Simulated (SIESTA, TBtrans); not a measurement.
# Transport through point contact of two Cu(111) tips, apexes (Cu and Cu) 2.42 Å apart as built, 3 x 3 cell, first of a series, part 3 of 4

The experiment to be met: in break junctions of the monovalent metals, Cu among them, the last plateau before tunnelling lies close to 1 G0 and is taken as a one-atom contact (Quantum properties of atomic-sized conductors (review, 2002), arXiv cond-mat/0208239). How does the conductance change along a series of junctions, the first being point contact of two Cu(111) tips, apexes (Cu and Cu) 2.42 Å apart as built, 3 x 3 cell? The current runs along the third cell vector; the first and last atoms are layers of the leads.

SIESTA 5.4.2 and TBtrans 5.4.2; PBE, numerical atomic orbitals (SZP), PseudoDojo norm-conserving files converted to PSML; Green functions with half-infinite leads (the session's first sound run).

So far, conductance (G₀): step 4 (transmission at zero bias, case apex distance 2.42 Å) 0.935; step 6 (another cell, case apex distance 2.57 Å) 0.917; step 8 (another cell, case apex distance 2.97 Å) 0.805.

In doubt: a PseudoDojo file used here is known to give poor structures and forces, which bears on pressures, cells, forces and phonons.

### 9. Self-consistent junction, 0 V, case apex distance 3.47 Å

This step: PBE, numerical atomic orbitals (SZP), PseudoDojo norm-conserving files converted to PSML; periodic run of the junction (SIESTA 5.4.2).

Changed here: apex distance 3.47 Å.

DEV.fdf reads:

```
SystemLabel DEV
NumberOfAtoms 71
NumberOfSpecies 1
%block ChemicalSpeciesLabel
  1 29 Cu
%endblock ChemicalSpeciesLabel
LatticeConstant 1.0 Ang
%block LatticeVectors
  7.721606 0.000000 0.000000
  3.860803 6.687107 0.000000
  0.000000 0.000000 24.275394
%endblock LatticeVectors
AtomicCoordinatesFormat Ang
%block AtomicCoordinatesAndAtomicSpecies
  0.000000 0.000000 1.050777 1
  1.286934 2.229036 1.050777 1
  2.573869 4.458071 1.050777 1
  2.573869 0.000000 1.050777 1
  3.860803 2.229036 1.050777 1
  5.147737 4.458071 1.050777 1
  5.147737 0.000000 1.050777 1
  6.434672 2.229036 1.050777 1
  7.721606 4.458071 1.050777 1
  1.286934 0.743012 3.152332 1
  2.573869 2.972048 3.152332 1
  3.860803 5.201083 3.152332 1
  3.860803 0.743012 3.152332 1
  5.147737 2.972048 3.152332 1
  6.434672 5.201083 3.152332 1
  6.434672 0.743012 3.152332 1
  7.721606 2.972048 3.152332 1
  9.008540 5.201083 3.152332 1
  2.573869 1.486024 5.253887 1
  3.860803 3.715059 5.253887 1
  5.147737 5.944095 5.253887 1
  5.147737 1.486024 5.253887 1
  6.434672 3.715059 5.253887 1
  7.721606 5.944095 5.253887 1
  7.721606 1.486024 5.253887 1
  9.008540 3.715059 5.253887 1
  10.295475 5.944095 5.253887 1
  5.147737 4.458071 7.355442 1
  3.860803 2.229036 7.355442 1
  6.434672 2.229036 7.355442 1
  5.147737 2.972048 9.351920 1
  5.147737 2.972048 12.821920 1
  5.147737 4.458071 14.818397 1
  3.860803 2.229036 14.818397 1
  6.434672 2.229036 14.818397 1
  2.573869 1.486024 16.919952 1
  3.860803 3.715059 16.919952 1
  5.147737 5.944095 16.919952 1
  5.147737 1.486024 16.919952 1
  6.434672 3.715059 16.919952 1
  7.721606 5.944095 16.919952 1
  7.721606 1.486024 16.919952 1
  9.008540 3.715059 16.919952 1
  10.295475 5.944095 16.919952 1
  0.000000 0.000000 19.021507 1
  1.286934 2.229036 19.021507 1
  2.573869 4.458071 19.021507 1
  2.573869 0.000000 19.021507 1
  3.860803 2.229036 19.021507 1
  5.147737 4.458071 19.021507 1
  5.147737 0.000000 19.021507 1
  6.434672 2.229036 19.021507 1
  7.721606 4.458071 19.021507 1
  1.286934 0.743012 21.123062 1
  2.573869 2.972048 21.123062 1
  3.860803 5.201083 21.123062 1
  3.860803 0.743012 21.123062 1
  5.147737 2.972048 21.123062 1
  6.434672 5.201083 21.123062 1
  6.434672 0.743012 21.123062 1
  7.721606 2.972048 21.123062 1
  9.008540 5.201083 21.123062 1
  2.573869 1.486024 23.224617 1
  3.860803 3.715059 23.224617 1
  5.147737 5.944095 23.224617 1
  5.147737 1.486024 23.224617 1
  6.434672 3.715059 23.224617 1
  7.721606 5.944095 23.224617 1
  7.721606 1.486024 23.224617 1
  9.008540 3.715059 23.224617 1
  10.295475 5.944095 23.224617 1
%endblock AtomicCoordinatesAndAtomicSpecies
XC.Functional GGA
XC.Authors PBE
PAO.BasisSize SZP
PAO.EnergyShift 0.01 Ry
PAO.SplitNorm 0.15
Mesh.Cutoff 300 Ry
ElectronicTemperature 300 K
Spin non-polarized
MaxSCFIterations 200
SCF.MustConverge true
SCF.DM.Tolerance 0.0001
SCF.H.Tolerance 0.001 eV
SCF.Mixer.Method Pulay
SCF.Mixer.Weight 0.05
SCF.Mixer.History 10
WriteMullikenPop 1
%block kgrid.MonkhorstPack
  4 0 0 0.0
  0 4 0 0.0
  0 0 2 0.0
%endblock kgrid.MonkhorstPack
%block TS.Elecs
  Left
  Right
%endblock TS.Elecs
%block TS.Elec.Left
  HS ELEC.TSHS
  chemical-potential Left
  semi-inf-direction -A3
  electrode-position 1
  bulk false
  Eta 0.0001 eV
  Out-of-core true
  tbt.Out-of-core false
%endblock TS.Elec.Left
%block TS.Elec.Right
  HS ELEC.TSHS
  chemical-potential Right
  semi-inf-direction +A3
  electrode-position end -1
  bulk false
  Eta 0.0001 eV
  Out-of-core true
  tbt.Out-of-core false
%endblock TS.Elec.Right
%block TS.ChemPots
  Left
  Right
%endblock TS.ChemPots
%block TS.ChemPot.Left
  mu V/2
  contour.eq
    begin
      C-Left
      T-Left
    end
%endblock TS.ChemPot.Left
%block TS.Contour.C-Left
  part circle
  from -130.0 eV + V/2 to -10 kT + V/2
  points 40
  method g-legendre
%endblock TS.Contour.C-Left
%block TS.Contour.T-Left
  part tail
  from prev to inf
  points 10
  method g-fermi
%endblock TS.Contour.T-Left
%block TS.ChemPot.Right
  mu -V/2
  contour.eq
    begin
      C-Right
      T-Right
    end
%endblock TS.ChemPot.Right
%block TS.Contour.C-Right
  part circle
  from -130.0 eV - V/2 to -10 kT - V/2
  points 40
  method g-legendre
%endblock TS.Contour.C-Right
%block TS.Contour.T-Right
  part tail
  from prev to inf
  points 10
  method g-fermi
%endblock TS.Contour.T-Right
TS.Elecs.Neglect.Principal true
TS.Contours.Eq.Pole 2.5 eV
%block TS.Contours.nEq
  neq
%endblock TS.Contours.nEq
%block TS.Contour.nEq.neq
  part line
  from -|V|/2 - 5 kT to |V|/2 + 5 kT
  delta 0.02 eV
  method mid-rule
%endblock TS.Contour.nEq.neq
SaveElectrostaticPotential true
DM.UseSaveDM true
SolutionMethod diagon
TS.HS.Save true
```

On the command line:

```sh
OMP_NUM_THREADS=1 mpirun -n 4 siesta DEV.fdf > s3.scf0.out
```

Output:

```text
[...]
initatomlists: Number of atoms, orbitals, and projectors:     71   923  1278
siesta: k-grid: Number of k-points = 23
Attempting to read DM from file... Failed...
InitMesh: MESH = 72 x 72 x 256 = 1327104
[...]
iscf     Eharris(eV)        E_KS(eV)     FreeEng(eV)     dDmax    Ef(eV) dHmax(eV)
[...]
scf:   26  -366197.634482  -366197.634479  -366197.687616  0.000013 -1.862771  0.002592
   scf:   27  -366197.634475  -366197.634477  -366197.687617  0.000052 -1.863061  0.001627
   scf:   28  -366197.634480  -366197.634479  -366197.687617  0.000021 -1.863055  0.001088
   scf:   29  -366197.634479  -366197.634479  -366197.687617  0.000005 -1.863062  0.000860
[...]
SCF Convergence by DM+H criterion
max |DM_out - DM_in|         :     0.0000053115
max |H_out - H_in|      (eV) :     0.0008604854
SCF cycle converged after 29 iterations
siesta:         Total = -366197.634479
siesta:         Fermi =      -1.863062
dhscf: Vacuum level (max, mean) =    1.998056    1.530377 eV
Job completed
```

Run time: 16 min. Hardware: 4 MPI ranks of Arm Neoverse V1, shared host; peak memory 1.2 GiB.

The largest force on an atom between the electrode layers is 1.2 eV/Å, so this geometry lies well off its minimum at this level.

### 10. Transmission at zero bias, case apex distance 3.47 Å

This step: PBE, numerical atomic orbitals (SZP), PseudoDojo norm-conserving files converted to PSML; Hamiltonian of the periodic cell between leads' self-energies (TBtrans 5.4.2).

TBT.fdf reads:

```
TS.Voltage 0 eV
TBT.HS DEV.TSHS
%block TBT.k
  4 0 0 0.0
  0 4 0 0.0
  0 0 1 0.0
%endblock TBT.k
%block TBT.Contour.line
  from -1.02 eV to 1.02 eV
  delta 0.04 eV
  method mid-rule
%endblock TBT.Contour.line
TBT.T.Bulk true
TBT.DOS.Gf true
TBT.T.Eig 3
TBT.Elecs.Eta 0.0001 eV
%include DEV.fdf
```

On the command line:

```sh
OMP_NUM_THREADS=1 mpirun -n 4 tbtrans TBT.fdf > s3.tbt0.out
```

Output:

```text
[set-up: chosen lines alone; mixer, timer, moment and ruler lines and repeats of a warning are left out throughout]
                           *  WELCOME TO TBtrans  *
reinit: Reading from file TBT.fdf
reinit: System Label: DEV
tbt: Number of transport k-points = 10
tbt: Electronic temperature (reference)             =  300.0000 K
tbt: No applied bias
tbt:           >> Electrodes <<
tbt: >> Left
tbt:   Chemical shift                               =    0.000000 eV
tbt:   Electronic temperature                       =  300.000000 K
[...]
tbt:   Electronic temperature                       =  300.000000 K
tbt:   Electrode self-energy imaginary Eta          =  0.1000E-03 eV
ts:              >> TBtrans contour <<
 Left principal cell is perfect!
 Right principal cell is perfect!
Region (17): [A]-device
  [ 28 -- 44 ]
  [ 1 -- 27 ]
  [ 28 -- 31 ]
  [ 45 -- 71 ]
  [ 32 -- 44 ]
Region (2): [TRI] device region
tbt: [memory] sum of electrode and sparse: 30.781 MB
tbt: Estimated file size of DEV.TBT.nc: 1.818 MB
[...]
Currents (ensure entire Fermi function window):
Left -> Right, V [V] / I [A]:  0.00000     V /  0.00000     A
Left -> Right, V [V] / P [W]:  0.00000     V /  0.00000     W
```

It took 11 min on 4 MPI ranks; peak memory 0.41 GiB.

One spin. The transmission by energy, zero at the Fermi level:

```
energy (eV)  transmission
     -1.000         0.275
     -0.840         0.312
     -0.680         0.349
     -0.520         0.438
     -0.400         0.480
     -0.240         0.575
     -0.080         0.679
     -0.040         0.707
      0.000         0.512
      0.080         0.472
      0.240         0.503
      0.400         0.547
      0.520         0.580
      0.680         0.626
      0.840         0.664
      0.880         0.666
      1.000         0.646
```

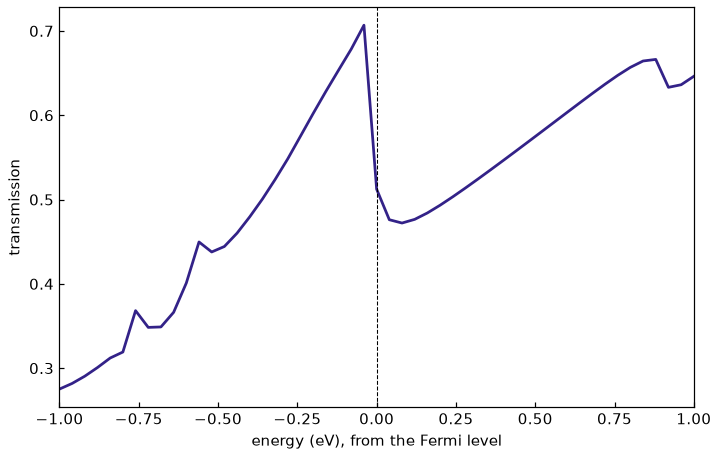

Transmission, plotted against energy.

The conductance is 0.558 G0, 0.60 times that of the case apex distance 2.42 Å. At the Fermi level one eigenchannel carries it, with T = 0.51 (means over the transverse mesh).

### 11. Self-consistent junction, 0 V, case apex distance 4.07 Å

This step: PBE, numerical atomic orbitals (SZP), PseudoDojo norm-conserving files converted to PSML; periodic run of the junction (SIESTA 5.4.2).

Changed here: apex distance 4.07 Å.

DEV.fdf, as its differences from that of step 9:

```diff
@@ -10,3 +10,3 @@
   3.860803 6.687107 0.000000
-  0.000000 0.000000 24.275394
+  0.000000 0.000000 24.875394
 %endblock LatticeVectors
@@ -45,42 +45,42 @@
   5.147737 2.972048 9.351920 1
-  5.147737 2.972048 12.821920 1
-  5.147737 4.458071 14.818397 1
-  3.860803 2.229036 14.818397 1
-  6.434672 2.229036 14.818397 1
-  2.573869 1.486024 16.919952 1
-  3.860803 3.715059 16.919952 1
-  5.147737 5.944095 16.919952 1
-  5.147737 1.486024 16.919952 1
-  6.434672 3.715059 16.919952 1
-  7.721606 5.944095 16.919952 1
-  7.721606 1.486024 16.919952 1
-  9.008540 3.715059 16.919952 1
-  10.295475 5.944095 16.919952 1
-  0.000000 0.000000 19.021507 1
-  1.286934 2.229036 19.021507 1
-  2.573869 4.458071 19.021507 1
-  2.573869 0.000000 19.021507 1
-  3.860803 2.229036 19.021507 1
-  5.147737 4.458071 19.021507 1
-  5.147737 0.000000 19.021507 1
-  6.434672 2.229036 19.021507 1
-  7.721606 4.458071 19.021507 1
-  1.286934 0.743012 21.123062 1
-  2.573869 2.972048 21.123062 1
-  3.860803 5.201083 21.123062 1
-  3.860803 0.743012 21.123062 1
-  5.147737 2.972048 21.123062 1
-  6.434672 5.201083 21.123062 1
-  6.434672 0.743012 21.123062 1
-  7.721606 2.972048 21.123062 1
-  9.008540 5.201083 21.123062 1
-  2.573869 1.486024 23.224617 1
-  3.860803 3.715059 23.224617 1
-  5.147737 5.944095 23.224617 1
-  5.147737 1.486024 23.224617 1
-  6.434672 3.715059 23.224617 1
-  7.721606 5.944095 23.224617 1
-  7.721606 1.486024 23.224617 1
-  9.008540 3.715059 23.224617 1
-  10.295475 5.944095 23.224617 1
+  5.147737 2.972048 13.421920 1
+  5.147737 4.458071 15.418397 1
+  3.860803 2.229036 15.418397 1
+  6.434672 2.229036 15.418397 1
+  2.573869 1.486024 17.519952 1
+  3.860803 3.715059 17.519952 1
+  5.147737 5.944095 17.519952 1
+  5.147737 1.486024 17.519952 1
+  6.434672 3.715059 17.519952 1
+  7.721606 5.944095 17.519952 1
+  7.721606 1.486024 17.519952 1
+  9.008540 3.715059 17.519952 1
+  10.295475 5.944095 17.519952 1
+  0.000000 0.000000 19.621507 1
+  1.286934 2.229036 19.621507 1
+  2.573869 4.458071 19.621507 1
+  2.573869 0.000000 19.621507 1
+  3.860803 2.229036 19.621507 1
+  5.147737 4.458071 19.621507 1
+  5.147737 0.000000 19.621507 1
+  6.434672 2.229036 19.621507 1
+  7.721606 4.458071 19.621507 1
+  1.286934 0.743012 21.723062 1
+  2.573869 2.972048 21.723062 1
+  3.860803 5.201083 21.723062 1
+  3.860803 0.743012 21.723062 1
+  5.147737 2.972048 21.723062 1
+  6.434672 5.201083 21.723062 1
+  6.434672 0.743012 21.723062 1
+  7.721606 2.972048 21.723062 1
+  9.008540 5.201083 21.723062 1
+  2.573869 1.486024 23.824617 1
+  3.860803 3.715059 23.824617 1
+  5.147737 5.944095 23.824617 1
+  5.147737 1.486024 23.824617 1
+  6.434672 3.715059 23.824617 1
+  7.721606 5.944095 23.824617 1
+  7.721606 1.486024 23.824617 1
+  9.008540 3.715059 23.824617 1
+  10.295475 5.944095 23.824617 1
 %endblock AtomicCoordinatesAndAtomicSpecies
```

On the command line:

```sh
OMP_NUM_THREADS=1 mpirun -n 4 siesta DEV.fdf > s4.scf0.out
```

Output:

```text
[...]
initatomlists: Number of atoms, orbitals, and projectors:     71   923  1278
siesta: k-grid: Number of k-points = 23
Attempting to read DM from file... Failed...
InitMesh: MESH = 72 x 72 x 270 = 1399680
[...]
iscf     Eharris(eV)        E_KS(eV)     FreeEng(eV)     dDmax    Ef(eV) dHmax(eV)
[...]
scf:   24  -366197.308478  -366197.308476  -366197.363504  0.000067 -1.864838  0.002274
   scf:   25  -366197.308480  -366197.308478  -366197.363506  0.000032 -1.864935  0.002865
   scf:   26  -366197.308480  -366197.308479  -366197.363506  0.000010 -1.864993  0.002470
   scf:   27  -366197.308475  -366197.308477  -366197.363507  0.000065 -1.865295  0.000994
[...]
SCF Convergence by DM+H criterion
max |DM_out - DM_in|         :     0.0000648234
max |H_out - H_in|      (eV) :     0.0009943834
SCF cycle converged after 27 iterations
siesta:         Total = -366197.308477
siesta:         Fermi =      -1.865295
dhscf: Vacuum level (max, mean) =    1.936032    1.375726 eV
Job completed
```

It took 15 min on 4 MPI ranks; peak memory 1.2 GiB.

The largest force on an atom between the electrode layers is 1.4 eV/Å, so this geometry lies well off its minimum at this level.

### 12. Transmission at zero bias, case apex distance 4.07 Å

This step: PBE, numerical atomic orbitals (SZP), PseudoDojo norm-conserving files converted to PSML; Hamiltonian of the periodic cell between leads' self-energies (TBtrans 5.4.2).

TBT.fdf is that of step 10.

On the command line:

```sh
OMP_NUM_THREADS=1 mpirun -n 4 tbtrans TBT.fdf > s4.tbt0.out
```

Output:

```text
[set-up: chosen lines alone; mixer, timer, moment and ruler lines and repeats of a warning are left out throughout]
                           *  WELCOME TO TBtrans  *
reinit: Reading from file TBT.fdf
reinit: System Label: DEV
tbt: Number of transport k-points = 10
tbt: Electronic temperature (reference)             =  300.0000 K
tbt: No applied bias
tbt:           >> Electrodes <<
tbt: >> Left
tbt:   Chemical shift                               =    0.000000 eV
tbt:   Electronic temperature                       =  300.000000 K
[...]
tbt:   Electronic temperature                       =  300.000000 K
tbt:   Electrode self-energy imaginary Eta          =  0.1000E-03 eV
ts:              >> TBtrans contour <<
 Left principal cell is perfect!
 Right principal cell is perfect!
Region (17): [A]-device
  [ 28 -- 44 ]
  [ 1 -- 27 ]
  [ 28 -- 31 ]
  [ 45 -- 71 ]
  [ 32 -- 44 ]
Region (2): [TRI] device region
tbt: [memory] sum of electrode and sparse: 30.781 MB
tbt: Estimated file size of DEV.TBT.nc: 1.818 MB
[...]
Currents (ensure entire Fermi function window):
Left -> Right, V [V] / I [A]:  0.00000     V /  0.00000     A
Left -> Right, V [V] / P [W]:  0.00000     V /  0.00000     W
```

It took 9.9 min on 4 MPI ranks; peak memory 0.41 GiB.

One spin. The transmission by energy, zero at the Fermi level:

| energy (eV) | transmission |
| --- | --- |
| -1.000 | 0.0938 |
| -0.840 | 0.108 |
| -0.680 | 0.155 |
| -0.600 | 0.191 |
| -0.520 | 0.164 |
| -0.400 | 0.198 |
| -0.240 | 0.262 |
| -0.080 | 0.344 |
| -0.040 | 0.361 |
| 0.000 | 0.223 |
| 0.080 | 0.221 |
| 0.240 | 0.254 |
| 0.400 | 0.291 |
| 0.520 | 0.319 |
| 0.680 | 0.353 |
| 0.840 | 0.373 |
| 1.000 | 0.345 |

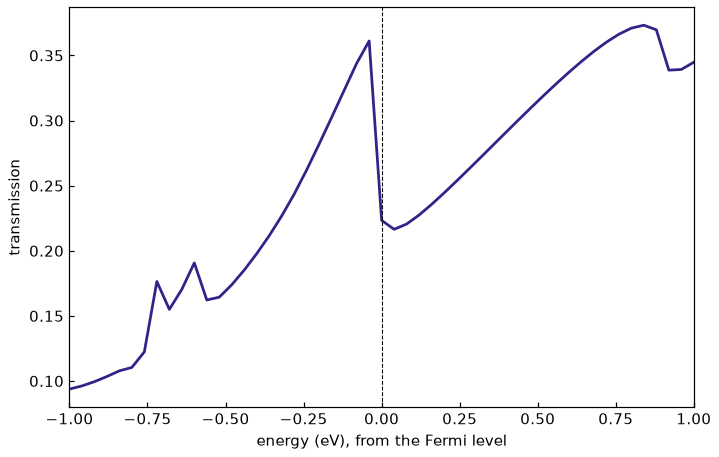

Transmission against energy.

The conductance is 0.262 G0, 0.28 times that of the case apex distance 2.42 Å. That is a thermal mean; T at the Fermi level itself gives 0.223 G0, and T(E) is not smooth near it. At the Fermi level one eigenchannel carries it, with T = 0.22 (means over the transverse mesh).

### 13. The junction at zero bias, case apex distance 4.77 Å

This step: PBE, numerical atomic orbitals (SZP), PseudoDojo norm-conserving files converted to PSML; periodic run of the junction (SIESTA 5.4.2).

Changed here: apex distance 4.77 Å.

DEV.fdf, as its differences from that of step 11:

```diff
@@ -10,3 +10,3 @@
   3.860803 6.687107 0.000000
-  0.000000 0.000000 24.875394
+  0.000000 0.000000 25.575394
 %endblock LatticeVectors
@@ -45,42 +45,42 @@
   5.147737 2.972048 9.351920 1
-  5.147737 2.972048 13.421920 1
-  5.147737 4.458071 15.418397 1
-  3.860803 2.229036 15.418397 1
-  6.434672 2.229036 15.418397 1
-  2.573869 1.486024 17.519952 1
-  3.860803 3.715059 17.519952 1
-  5.147737 5.944095 17.519952 1
-  5.147737 1.486024 17.519952 1
-  6.434672 3.715059 17.519952 1
-  7.721606 5.944095 17.519952 1
-  7.721606 1.486024 17.519952 1
-  9.008540 3.715059 17.519952 1
-  10.295475 5.944095 17.519952 1
-  0.000000 0.000000 19.621507 1
-  1.286934 2.229036 19.621507 1
-  2.573869 4.458071 19.621507 1
-  2.573869 0.000000 19.621507 1
-  3.860803 2.229036 19.621507 1
-  5.147737 4.458071 19.621507 1
-  5.147737 0.000000 19.621507 1
-  6.434672 2.229036 19.621507 1
-  7.721606 4.458071 19.621507 1
-  1.286934 0.743012 21.723062 1
-  2.573869 2.972048 21.723062 1
-  3.860803 5.201083 21.723062 1
-  3.860803 0.743012 21.723062 1
-  5.147737 2.972048 21.723062 1
-  6.434672 5.201083 21.723062 1
-  6.434672 0.743012 21.723062 1
-  7.721606 2.972048 21.723062 1
-  9.008540 5.201083 21.723062 1
-  2.573869 1.486024 23.824617 1
-  3.860803 3.715059 23.824617 1
-  5.147737 5.944095 23.824617 1
-  5.147737 1.486024 23.824617 1
-  6.434672 3.715059 23.824617 1
-  7.721606 5.944095 23.824617 1
-  7.721606 1.486024 23.824617 1
-  9.008540 3.715059 23.824617 1
-  10.295475 5.944095 23.824617 1
+  5.147737 2.972048 14.121920 1
+  5.147737 4.458071 16.118397 1
+  3.860803 2.229036 16.118397 1
+  6.434672 2.229036 16.118397 1
+  2.573869 1.486024 18.219952 1
+  3.860803 3.715059 18.219952 1
+  5.147737 5.944095 18.219952 1
+  5.147737 1.486024 18.219952 1
+  6.434672 3.715059 18.219952 1
+  7.721606 5.944095 18.219952 1
+  7.721606 1.486024 18.219952 1
+  9.008540 3.715059 18.219952 1
+  10.295475 5.944095 18.219952 1
+  0.000000 0.000000 20.321507 1
+  1.286934 2.229036 20.321507 1
+  2.573869 4.458071 20.321507 1
+  2.573869 0.000000 20.321507 1
+  3.860803 2.229036 20.321507 1
+  5.147737 4.458071 20.321507 1
+  5.147737 0.000000 20.321507 1
+  6.434672 2.229036 20.321507 1
+  7.721606 4.458071 20.321507 1
+  1.286934 0.743012 22.423062 1
+  2.573869 2.972048 22.423062 1
+  3.860803 5.201083 22.423062 1
+  3.860803 0.743012 22.423062 1
+  5.147737 2.972048 22.423062 1
+  6.434672 5.201083 22.423062 1
+  6.434672 0.743012 22.423062 1
+  7.721606 2.972048 22.423062 1
+  9.008540 5.201083 22.423062 1
+  2.573869 1.486024 24.524617 1
+  3.860803 3.715059 24.524617 1
+  5.147737 5.944095 24.524617 1
+  5.147737 1.486024 24.524617 1
+  6.434672 3.715059 24.524617 1
+  7.721606 5.944095 24.524617 1
+  7.721606 1.486024 24.524617 1
+  9.008540 3.715059 24.524617 1
+  10.295475 5.944095 24.524617 1
 %endblock AtomicCoordinatesAndAtomicSpecies
```

On the command line:

```sh
OMP_NUM_THREADS=1 mpirun -n 4 siesta DEV.fdf > s5.scf0.out
```

Output:

```text
[...]
initatomlists: Number of atoms, orbitals, and projectors:     71   923  1278
siesta: k-grid: Number of k-points = 23
Attempting to read DM from file... Failed...
InitMesh: MESH = 72 x 72 x 270 = 1399680
[...]
iscf     Eharris(eV)        E_KS(eV)     FreeEng(eV)     dDmax    Ef(eV) dHmax(eV)
[...]
scf:   24  -366197.173662  -366197.173648  -366197.230735  0.000072 -1.871855  0.004477
   scf:   25  -366197.173654  -366197.173653  -366197.230747  0.000088 -1.872286  0.001895
   scf:   26  -366197.173648  -366197.173651  -366197.230748  0.000011 -1.872309  0.001977
   scf:   27  -366197.173630  -366197.173641  -366197.230750  0.000023 -1.872525  0.000787
[...]
SCF Convergence by DM+H criterion
max |DM_out - DM_in|         :     0.0000234955
max |H_out - H_in|      (eV) :     0.0007871684
SCF cycle converged after 27 iterations
siesta:         Total = -366197.173641
siesta:         Fermi =      -1.872525
dhscf: Vacuum level (max, mean) =    1.916240    1.224517 eV
Job completed
```

Elapsed: 14 min, on 4 MPI ranks; peak memory 1.2 GiB.

The largest force on an atom between the electrode layers is 1.7 eV/Å, so this geometry lies well off its minimum at this level.

(Part 3 of 4 ends here.)

[Logs are printed without paths, hosts, clocks, repeated set-up lines and the standing remarks that a program may print on its own settings, such as how far it seeks lower states.]

[Hosts, paths, dates, database ids (printed as entryN), source tags and the programs' standing remarks are cut or masked in the printed files.]

[The hand estimate by Mott's formula is printed only where it lies within 25 % of the full integral.]
